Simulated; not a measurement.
**BN: 7 runs along one coordinate**

System: BN (P2₁, 4 atoms in the cell).
Method: DFT LDA, scalar-relativistic, plane waves, PAW, no spin polarisation.

The 7 runs differ only in the geometry, by a strain of the cell at fixed fractional positions. Against run 4, the strain is εxx = η. The structure derives from a Materials Project entry.

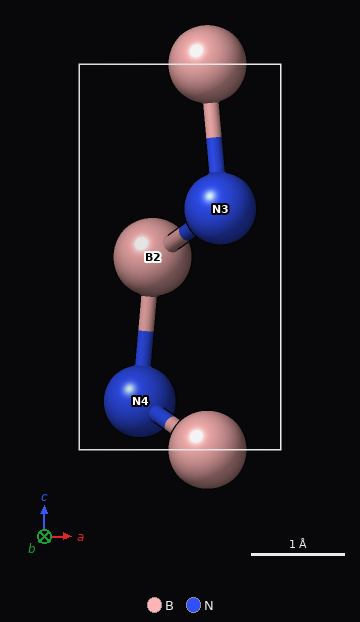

Figure 1. The structure of run 4 (ball-and-stick view of the cell of the calculation, along the b axis; atoms are numbered from 1 in the order of the input).

### Input of run 4
```yaml
crystal:
  lattice:
    - [2.5233274279, 0.0, 0.0]
    - [-1.261663714, 2.1852656546, 0.0]
    - [0.0, 0.0, 4.1752150364]
  atoms:
    - { symbol: B, position: [0.6360450575, 0.3333333333, 0.999708731] }
    - { symbol: B, position: [0.3639549425, 0.6666666667, 0.499708731] }
    - { symbol: "N", position: [0.6994408517, 0.3333333333, 0.625291269] }
    - { symbol: "N", position: [0.3005591483, 0.6666666667, 0.125291269] }
basis:
  ecutwfc: 520.0
kpoints:
  mp_grid: { grid: [12, 12, 6] }
hamiltonian:
  xc: lda
  pseudopotentials: { kind: paw }
scf:
  occupations: { method: gaussian, width: 0.05 }
output:
  forces: true
  stress: true
  eigenvalues: true
```

Command:
```bash
dft run input.yaml --threads 1 --pin off --max-ram 2048MiB --backend cpu --events-out ev --progress --plain --runs-dir out
```

Run 2 differs from it as follows:
```diff
-    - [2.5233274279, 0.0, 0.0]
-    - [-1.261663714, 2.1852656546, 0.0]
+    - [2.405488037, 0.0, 0.0]
+    - [-1.2027440185, 2.1852656546, 0.0]
```

### Results, with one run withheld

```csv
run,strain parameter η (%),"free energy per atom, from the lowest run given (meV)",pressure (GPa),gap on the mesh (eV)
1,−7.0000,100.26,35.31,4.33
2,−4.6700,?,?,?
3,−2.3300,9.00,9.86,4.71
4,0.0000,0.00,−0.26,4.78
5,2.3300,10.70,−8.95,4.81
6,4.6700,38.30,−16.42,4.84
7,7.0000,79.95,−22.76,4.86
```

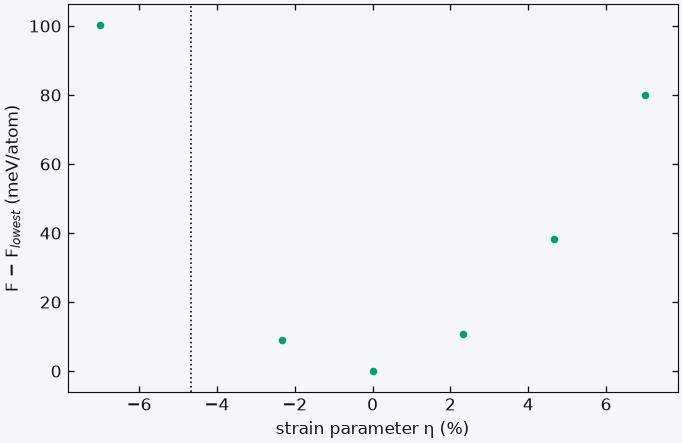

Figure 2. Free energy per atom of the runs given; the dotted line marks run 2.

Estimate the energy of run 2 from the others.

A cubic polynomial in the coordinate, fitted to the 6 runs given, misses them by at most 0.13 meV per atom. With x = η − 0.7783, it reads F = 1.407 + 3.3421 x + 1.7451 x² − 0.040906 x³ (meV per atom). At run 2 it gives 41.62 meV per atom, and the run itself gives 41.23. The fit has its minimum at η = −0.1490 %. The gap on the mesh goes, without turning, from 4.33 eV in run 1 to 4.86 eV in run 7; run 2 has 4.55 eV. These are gaps of this functional on this mesh, which can miss the band edges; they aren't the measured gap.

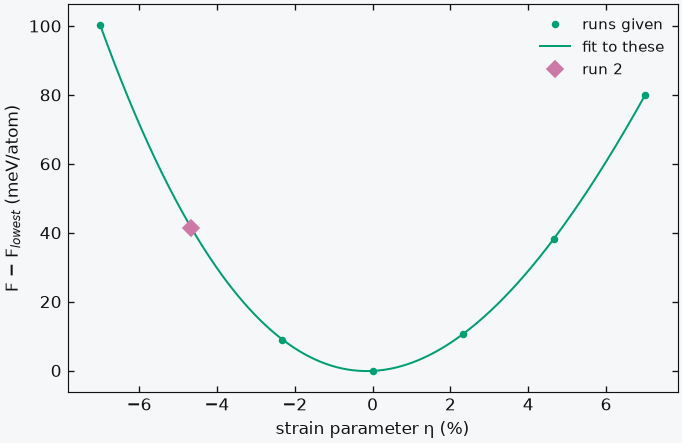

Figure 3. The fit and the withheld run.

### Output, shortened to warnings, some set-up lines, iterations and results (run 2)
```
Basis set: ecut = 520 eV, 583 PW (Γ)
Symmetry: 2 space group operations
k-points: 296 of 864 (time reversal used)
Initial density: superposition of atomic densities (neutral atoms: chi_scale 0, normalization atom), corrected by the library's trained network
[...]
SCF iter   1: F=—  HF=-1052.590858 eV  |F-HF|=—  |Δ(HF+E_count)|=         —  Δρ=1.17e-2  dr2=2.18e-2  ethr=1.77e-3  ⟨swp⟩=5.9  Hψ=19985  notcnv=0
SCF iter   2: F=—  HF=-1052.584363 eV  |F-HF|=—  |Δ(HF+E_count)|=   6.50e-3  Δρ=4.28e-3  dr2=1.54e-3  ethr=1.36e-4  ⟨swp⟩=3.0  Hψ=9137  notcnv=0
SCF iter   3: F=—  HF=-1052.583892 eV  |F-HF|=—  |Δ(HF+E_count)|=   4.70e-4  Δρ=1.81e-3  dr2=2.04e-4  ethr=9.65e-6  ⟨swp⟩=2.1  Hψ=5538  notcnv=0
SCF iter   4: F=—  HF=-1052.583838 eV  |F-HF|=—  |Δ(HF+E_count)|=   5.38e-5  Δρ=2.29e-4  dr2=2.89e-6  ethr=1.28e-6  ⟨swp⟩=1.0  Hψ=3556  notcnv=0
SCF iter   5: F=—  HF=-1052.583838 eV  |F-HF|=—  |Δ(HF+E_count)|=   5.54e-7  Δρ=1.72e-5  dr2=2.06e-8  ethr=1.81e-8  ⟨swp⟩=2.2  Hψ=5866  notcnv=0
SCF iter   6: F=-1052.583838 eV  HF=-1052.583838 eV  |F-HF|=1.06e-10  |Δ(HF+E_count)|=  6.67e-10  Δρ=2.41e-6  dr2=2.87e-10  ethr=1.29e-10  ⟨swp⟩=1.6  Hψ=11726  notcnv=0
SCF 1 converged in 6 iterations: F = -1052.583838 eV  dr2 = 2.87e-10
SCF converged after 6 iterations
Free energy (F): -1052.583838 eV
Harris-Foulkes:  -1052.583838 eV  (|F-HF|=1.06e-10)
Internal energy: -1052.583838 eV  (E = F + TS)
E sigma→0 (E₀):  -1052.583838 eV
Fermi energy:    14.756213 eV
--- Per-component energies (eV) ---
  E_band       = 63.387789
  E_kinetic    = 379.077974
  E_local      = -340.134260  (includes V_loc(G=0)·N_el)
  E_nonlocal   = 118.970997
  E_hartree    = 94.231242
  E_xc         = -187.311320
  E_vxc        = -233.917835  (∫ρ·V_xc dr)
  E_paw        = -383.773487  (= ΣΔE_a)
  E_vpaw       = -49.071465  (= ΣTr[D̂ρ^β])
  E_aug_tail   = 0.000016  (compensation charges beyond the density's cutoff)
  E_ewald      = -733.896757
  E_core_change = 0.251757  (= ΣΔE_core)
  E_smearing   = -0.000000  (= −TS)
  E_closure    = 0.000000  (closes the sum)
  Σ components = -1052.583838   (vs F -1052.583838, Δ=0.00e0)
--- Forces (eV/Å), atoms counted from 1 ---
  atom   1  B      0.64094770    -0.26764040    -0.14814881
  atom   2  B     -0.64094770     0.26764040    -0.14814881
  atom   3  N     -0.97081483    -0.37435876     0.14815094
  atom   4  N      0.97081483     0.37435876     0.14815094
  max |Σ_I F_I| component: 4.25e-6 eV/Å
--- Stress (GPa, compression-positive) ---
       53.653923       3.032994       0.000000
        3.032994       7.622824       0.000000
        0.000000       0.000000       3.719087
  P = ⅓ Tr σ = 21.6653 GPa (216.653 kbar)
```

Cost: 7 timed runs behind this (LDA single point; inputs of 4 atoms) took 16 to 18 s of wall time each (median 17 s), on one thread of Arm Neoverse N1. The hosts were shared, and the program was a development build.
